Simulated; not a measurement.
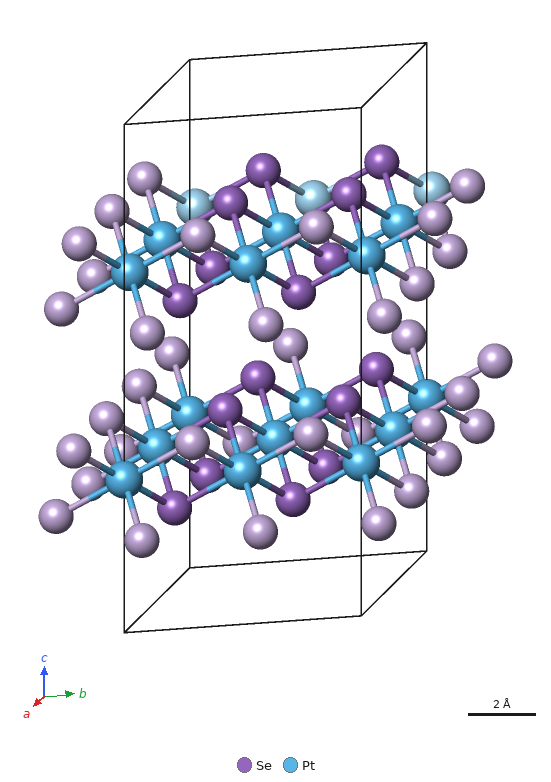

Fig. 1: The structure (ball-and-stick view of the 2 × 2 repeat of the cell, with the vacuum cut short, seen slightly off an axis; neighbours outside the cell are drawn fainter). Near neighbours in the crystal (not all of them lie inside the picture): Se has 3 Pt at 2.52 Å; Pt has 6 Se at 2.52 Å.

**Run report: PtSe2, single-point calculation**

The run: single-point calculation of PtSe2 (slab, 6 atoms in the cell). Method and program: DFT, PBE, dispersion d3bj, plane waves, PAW, PAW set soft_1, no spin polarisation.

The structure derives from an entry of the Crystallography Open Database.

## The input
```yaml
crystal:
  lattice:
    - [3.707035773, 0.0, 0.0]
    - [-1.8535178865, 3.2103871521, 0.0]
    - [0.0, 0.0, 22.7981619012]
  atoms:
    - { symbol: Se, position: [0.6666666667, 0.3333333333, 0.1973843339] }
    - { symbol: Pt, position: [0.0, 0.0, 0.2554828982] }
    - { symbol: Se, position: [0.3333333333, 0.6666666667, 0.3135814625] }
    - { symbol: Se, position: [0.5, 1.3333333333, 0.4763138799] }
    - { symbol: Pt, position: [-0.1666666667, 1.0, 0.5344124442] }
    - { symbol: Se, position: [0.1666666667, 1.6666666667, 0.5925110086] }
basis:
  xc_grid: 4
kpoints:
  mp_grid: { grid: [9, 9, 1] }
hamiltonian:
  xc: pbe
  pseudopotentials: { kind: paw, paw: { folder: soft_1 } }
  dispersion: d3bj
scf:
  occupations: { method: gaussian, width: 0.05 }
output:
  forces: true
  eigenvalues: true
efield:
  axis: 3
  dipole_correction: true
  ramp_width: 0.04
accuracy: low
```

Machine: 2 threads of Arm Neoverse V2, 24 GiB of memory available, shared host.

Run as:
```bash
dft run input.yaml --threads 2 --pin off --max-ram 6144MiB --backend cpu --events-out ev --progress --plain --runs-dir out
```

## What the program printed
```
Engine: dft, aarch64-unknown-linux-gnu
Pseudopotentials: kind: paw
Pseudopotential: Se, paw, valence charge 16, recommended cutoff 420 eV (normal), [file]
Pseudopotential: Pt, paw, valence charge 18, recommended cutoff 420 eV (normal), [file]
Functional definition: PBE
  parameter kappa = 0.804
  parameter beta = 0.06672455060314922
  exchange = pbe_x(kappa = kappa, mu = beta*pi^2/3)
  correlation = pbe_c(beta = beta)
Crystal: 6 atoms, lattice volume = 271.321 Å³
Basis set: ecut = 420 eV, 5357 PW (Γ), exchange–correlation on 100×100×640 points (64 copies of the dense FFT grid, shifted against one another)
Bands: 60, of which v1, the nominal top of the filled ones, is band 50 counted from 1 (49 counted from 0)
Symmetry: 1 space group operations
k-points: 41 of 81 (time reversal used)
Non-local potential: Se, projectors of the file, l = 0: 2, l = 1: 2, l = 2: 3, l = 3: 1
Non-local potential: Pt, projectors of the file, l = 0: 3, l = 1: 2, l = 2: 2, l = 3: 1
PAW form: soft (Blöchl's): semilocal exchange-correlation on the pseudo side does not see the compensation charge
PAW one-centre angular grid: Se, 590 points (default); XC on 64 Gauss nodes
PAW one-centre angular grid: Pt, 590 points (default); XC on 64 Gauss nodes
Initial density: superposition of atomic densities (neutral atoms: chi_scale 0, normalization atom)
Initial wavefunctions: pseudopotential atomic-orbital guess
Functional: x = pbe(κ = 0.804, μ = 0.2195149727645171), c = pbe(β = 0.06672455060314922)
SCF iter   1: F=—  HF=-46931.758639 eV  |F-HF|=—  |Δ(HF+E_count)|=         —  Δρ=5.45e-2  dr2=8.84e0  ethr=3.10e-3  p=0.000 e·Å  D=6.72e-6 V/Å  ΔV_dip=-0.00 eV  dr2_dipole=6.85e-11  V_vac-E_F(+/−)=4.81/4.82 eV  ⟨swp⟩=7.2  Hψ=9490  notcnv=0  defer=10
efield: sawtooth ramp at fractional position 0.8749 (placed from the atoms, in the widest stretch of the axis that holds none; the zero of the levels goes with the place), width 0.0400; the density the first Hamiltonian is built on has a dipole p = 0.000 e·Å; the dipole correction subtracts the counter field D = 6.72e-6 V/Å, which shifts the + side's vacuum level by -0.00 eV against the − side's; the planar-averaged density in the ramp window peaks in size at 8.4e-6 e/Å³
preconditioner: auto → Resta (q_TF=auto, 2.310 Å⁻¹)  ε∞=3.5  [insulator: Δε(μ)=1.335 eV  Ē_g=9.418 eV  σ=0.050 eV  W_gap=1.00  n_scr=70 (ndim 8)  ℏωp=15.0 eV  f_vac=0.499  D(μ)=0.00/eV (n_scr^D=0)  ε∞_Penn≈3.5  vacuum switching on, ρ_ref=6.4e-3 e/Å³]
SCF iter   2: F=—  HF=-46930.553651 eV  |F-HF|=—  |Δ(HF+E_count)|=    1.20e0  Δρ=2.22e-2  dr2=2.25e0  ethr=3.10e-3  p=0.000 e·Å  D=2.85e-6 V/Å  ΔV_dip=-0.00 eV  dr2_dipole=5.29e-9  V_vac-E_F(+/−)=5.49/5.49 eV  ⟨swp⟩=3.0  Hψ=5143  notcnv=0  defer=246
SCF iter   3: F=—  HF=-46930.176927 eV  |F-HF|=—  |Δ(HF+E_count)|=   3.77e-1  Δρ=1.16e-2  dr2=1.72e-1  ethr=2.25e-3  p=-0.000 e·Å  D=-5.09e-6 V/Å  ΔV_dip=0.00 eV  dr2_dipole=4.76e-9  V_vac-E_F(+/−)=5.22/5.22 eV  ⟨swp⟩=2.0  Hψ=3277  notcnv=0  defer=246
SCF iter   4: F=—  HF=-46930.159575 eV  |F-HF|=—  |Δ(HF+E_count)|=   1.74e-2  Δρ=1.06e-3  dr2=6.82e-3  ethr=1.72e-4  p=0.000 e·Å  D=4.06e-5 V/Å  ΔV_dip=-0.00 eV  dr2_dipole=2.54e-7  V_vac-E_F(+/−)=4.99/4.99 eV  ⟨swp⟩=2.0  Hψ=3246  notcnv=0  defer=246
SCF iter   5: F=—  HF=-46930.159694 eV  |F-HF|=—  |Δ(HF+E_count)|=   1.20e-4  Δρ=7.12e-4  dr2=7.76e-3  ethr=6.82e-6  p=-0.000 e·Å  D=-5.18e-5 V/Å  ΔV_dip=0.00 eV  dr2_dipole=5.75e-7  V_vac-E_F(+/−)=4.95/4.95 eV  ⟨swp⟩=2.2  Hψ=3947  notcnv=0  defer=246
SCF iter   6: F=—  HF=-46930.159533 eV  |F-HF|=—  |Δ(HF+E_count)|=   1.62e-4  Δρ=3.68e-4  dr2=1.12e-3  ethr=6.82e-6  p=0.000 e·Å  D=2.76e-5 V/Å  ΔV_dip=-0.00 eV  dr2_dipole=1.07e-7  V_vac-E_F(+/−)=4.98/4.98 eV  ⟨swp⟩=2.0  Hψ=2542  notcnv=0  defer=246
SCF iter   7: F=—  HF=-46930.159680 eV  |F-HF|=—  |Δ(HF+E_count)|=   1.48e-4  Δρ=1.50e-4  dr2=1.41e-4  ethr=1.12e-6  p=-0.000 e·Å  D=-3.65e-6 V/Å  ΔV_dip=0.00 eV  dr2_dipole=8.06e-9  V_vac-E_F(+/−)=4.97/4.97 eV  ⟨swp⟩=2.0  Hψ=2488  notcnv=0  defer=246
SCF iter   8: F=—  HF=-46930.159747 eV  |F-HF|=—  |Δ(HF+E_count)|=   6.70e-5  Δρ=5.95e-5  dr2=1.90e-5  ethr=1.41e-7  p=0.000 e·Å  D=3.65e-5 V/Å  ΔV_dip=-0.00 eV  dr2_dipole=2.05e-7  V_vac-E_F(+/−)=4.96/4.96 eV  ⟨swp⟩=2.0  Hψ=2975  notcnv=0  defer=246
SCF iter   9: F=—  HF=-46930.159808 eV  |F-HF|=—  |Δ(HF+E_count)|=   6.06e-5  Δρ=2.62e-5  dr2=1.27e-5  ethr=1.90e-8  p=-0.000 e·Å  D=-1.86e-4 V/Å  ΔV_dip=0.00 eV  dr2_dipole=6.60e-6  V_vac-E_F(+/−)=4.96/4.96 eV  ⟨swp⟩=2.0  Hψ=3254  notcnv=0  defer=246
SCF iter  10: F=—  HF=-46930.159807 eV  |F-HF|=—  |Δ(HF+E_count)|=   1.20e-6  Δρ=6.46e-6  dr2=1.25e-7  ethr=1.27e-8  p=0.000 e·Å  D=1.08e-5 V/Å  ΔV_dip=-0.00 eV  dr2_dipole=6.59e-9  V_vac-E_F(+/−)=4.96/4.96 eV  ⟨swp⟩=2.0  Hψ=2466  notcnv=0  defer=246
SCF iter  11: F=-46930.159807 eV  HF=-46930.159807 eV  |F-HF|=5.68e-10  |Δ(HF+E_count)|=   1.56e-7  Δρ=3.29e-6  dr2=4.06e-8  ethr=1.00e-10  p=0.000 e·Å  D=3.97e-6 V/Å  ΔV_dip=-0.00 eV  dr2_dipole=3.45e-11  V_vac-E_F(+/−)=4.96/4.96 eV  ⟨swp⟩=14.7  Hψ=12908  notcnv=0
SCF 1 converged in 11 iterations: F = -46930.159807 eV  dr2 = 4.06e-8
  greatest PAW one-centre occupation: 1.000 electrons in one spin orbital (limit 2), on the Pt atom at site 4 (counted from 0), in its partial waves of l = 0
```

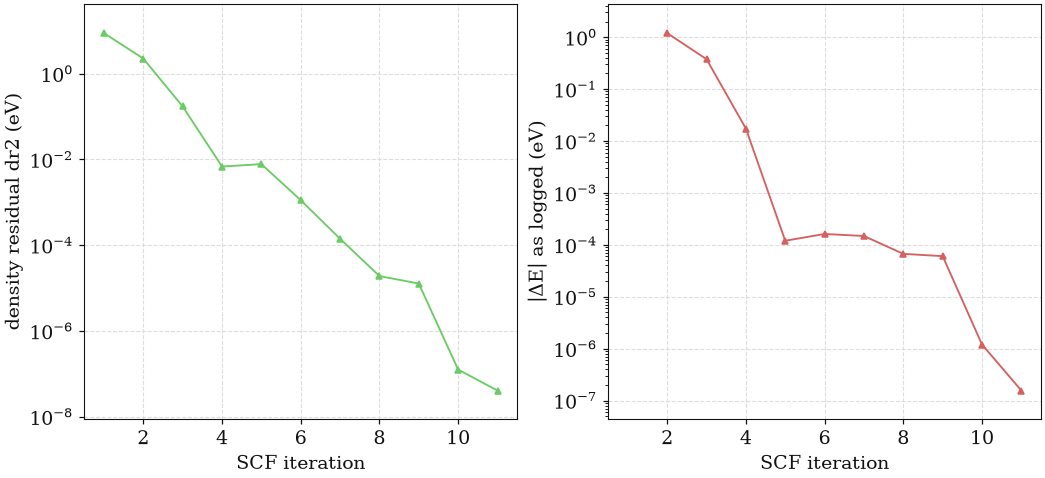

Fig. 2: Convergence of the self-consistent field: density residual dr2 and size of the energy change against the SCF iteration. The residual falls almost steadily, with no more than small rises.

```
SCF converged after 11 iterations
Free energy (F): -46930.159807 eV
Harris-Foulkes:  -46930.159807 eV  (|F-HF|=5.68e-10)
Internal energy: -46930.159807 eV  (E = F + TS)
E sigma→0 (E₀):  -46930.159807 eV
Fermi energy:    2.908488 eV
Dipole field:    D = -0.000003 V/Å  (p = -0.000004 e·Å, saw-weighted, corrected)
Work function:   Φ+ = 4.9568 eV   Φ− = 4.9568 eV
Levels:          The Fermi level and band energies are counted from a zero that moves with the ramp; work functions are not
--- Per-component energies (eV) ---
  E_band       = -2908.388437
  E_kinetic    = 1632.996268
  E_local      = -86329.222823  (includes V_loc(G=0)·N_el)
  E_nonlocal   = -1008.953701
  E_hartree    = 42545.061427
  E_xc         = -804.343763
  E_vxc        = -903.275589  (∫ρ·V_xc dr)
  E_paw        = -27488.938649  (= ΣΔE_a)
  E_vpaw       = -1390.051320  (= ΣTr[D̂ρ^β])
  E_aug_tail   = 0.000779  (compensation charges beyond the density's cutoff)
  E_efield     = 0.000000  (sawtooth field / dipole correction)
  E_vefield    = 0.000000  (∫n·V_field dr)
  E_ewald      = 24525.270638
  E_disp       = -2.029982  (pairwise vdW)
  E_smearing   = -0.000000  (= −TS)
  E_closure    = 0.000000  (closes the sum)
  Σ components = -46930.159807   (vs F -46930.159807, Δ=0.00e0)
--- Forces (eV/Å), atoms counted from 1 ---
  atom   1  Se    -0.00690688     0.00326712    -0.00172908
  atom   2  Pt     0.01014193    -0.00276216     0.06789965
  atom   3  Se    -0.01122861     0.00456383     0.07675797
  atom   4  Se     0.01122883    -0.00456389    -0.07673656
  atom   5  Pt    -0.01014185     0.00276209    -0.06794447
  atom   6  Se     0.00690650    -0.00326692     0.00170556
  max |Σ_I F_I| component: 4.69e-5 eV/Å
--- Band table (eV; the first three rows and the last of 41) ---
  k-point 0: bands = ["-96.3270", "-96.3268", "-50.4756", "-50.4754", "-50.4749", "-50.4746", "-50.4286", "-50.4284", "-45.1805", "-45.1805", "-45.1804", "-45.1804", "-45.1692", "-45.1692", "-45.1692", "-45.1691", "-45.1495", "-45.1494", "-45.1492", "-45.1492", "-45.1372", "-45.1372", "-45.1361", "-45.1361", "-45.1357", "-45.1357", "-45.1234", "-45.1234", "-11.8577", "-11.8252", "-10.1107", "-10.0427", "-3.0690", "-2.8849", "-2.8845", "-2.8835", "-2.8819", "-2.8491", "-0.6670", "-0.6668", "-0.6664", "-0.6661", "0.7446", "0.9679", "1.2789", "1.9357", "2.1864", "2.2005", "2.2087", "2.2242", "5.1331", "5.1658", "5.1664", "5.2000", "6.7179", "7.1242", "7.6302", "7.7436", "7.8486", "8.5787"]
  k-point 1: bands = ["-96.3270", "-96.3268", "-50.4766", "-50.4764", "-50.4754", "-50.4752", "-50.4286", "-50.4283", "-45.1805", "-45.1804", "-45.1804", "-45.1804", "-45.1693", "-45.1692", "-45.1692", "-45.1691", "-45.1494", "-45.1494", "-45.1492", "-45.1491", "-45.1372", "-45.1371", "-45.1362", "-45.1361", "-45.1357", "-45.1357", "-45.1234", "-45.1233", "-11.7246", "-11.6924", "-10.1145", "-10.0517", "-2.9727", "-2.9063", "-2.8794", "-2.8061", "-2.8049", "-2.7140", "-0.8650", "-0.8609", "-0.7581", "-0.7569", "0.4553", "0.5443", "1.4346", "1.9560", "2.0662", "2.1952", "2.2084", "2.3379", "4.3760", "4.3973", "4.9670", "4.9976", "7.1904", "7.4513", "8.0350", "8.4563", "8.4872", "8.8597"]
  k-point 2: bands = ["-96.3270", "-96.3267", "-50.4796", "-50.4793", "-50.4764", "-50.4761", "-50.4283", "-50.4281", "-45.1804", "-45.1804", "-45.1803", "-45.1802", "-45.1693", "-45.1693", "-45.1690", "-45.1690", "-45.1494", "-45.1493", "-45.1491", "-45.1490", "-45.1372", "-45.1371", "-45.1362", "-45.1362", "-45.1357", "-45.1357", "-45.1233", "-45.1233", "-11.3567", "-11.3257", "-10.1275", "-10.0781", "-2.9783", "-2.8993", "-2.6259", "-2.6237", "-2.5430", "-2.4076", "-1.5764", "-1.5458", "-0.8808", "-0.8782", "-0.0106", "0.0360", "1.6021", "1.8176", "1.8351", "1.9720", "1.9856", "2.1918", "3.4542", "3.7697", "4.7461", "4.7842", "7.8732", "7.9566", "8.1008", "8.2952", "8.9667", "9.4759"]
  k-point 40: bands = ["-96.3269", "-96.3266", "-50.4845", "-50.4842", "-50.4782", "-50.4780", "-50.4280", "-50.4277", "-45.1805", "-45.1805", "-45.1800", "-45.1800", "-45.1694", "-45.1693", "-45.1688", "-45.1688", "-45.1494", "-45.1494", "-45.1490", "-45.1489", "-45.1372", "-45.1371", "-45.1362", "-45.1361", "-45.1356", "-45.1356", "-45.1232", "-45.1231", "-10.5793", "-10.5503", "-10.1677", "-10.1358", "-3.4615", "-3.4433", "-2.6014", "-2.5694", "-2.1413", "-2.0911", "-1.5321", "-1.4596", "-1.0077", "-0.9826", "0.0026", "0.0218", "0.2495", "0.3152", "0.7643", "0.9410", "1.4829", "1.6528", "4.0094", "4.2825", "4.4736", "4.6453", "7.3415", "7.5276", "9.0508", "9.2445", "9.6811", "9.7082"]
```

## Results in brief

```json
{"quantity": "outcome", "value": "converged"}
{"quantity": "electrons treated", "value": "100"}
{"quantity": "free energy", "value": "−46930.1598 eV"}
{"quantity": "Fermi energy", "value": "2.908 eV"}
{"quantity": "gap on the k-point mesh", "value": "1.07 eV"}
{"quantity": "largest force (length of the vector)", "value": "0.078 eV/Å"}
{"quantity": "wall time", "value": "38 s (CPU time 75 s)"}
{"quantity": "peak memory", "value": "0.94 GiB"}
```

## Notes

Settings chosen away from the usual ones: basis.xc_grid set to 4; accuracy set to low; basis.ecutwfc removed. These settings are looser than, or depart from, a standard set-up, so the numbers are not reference values for this system. The input asks for low accuracy. Spin–orbit coupling is left out, which matters for Pt.
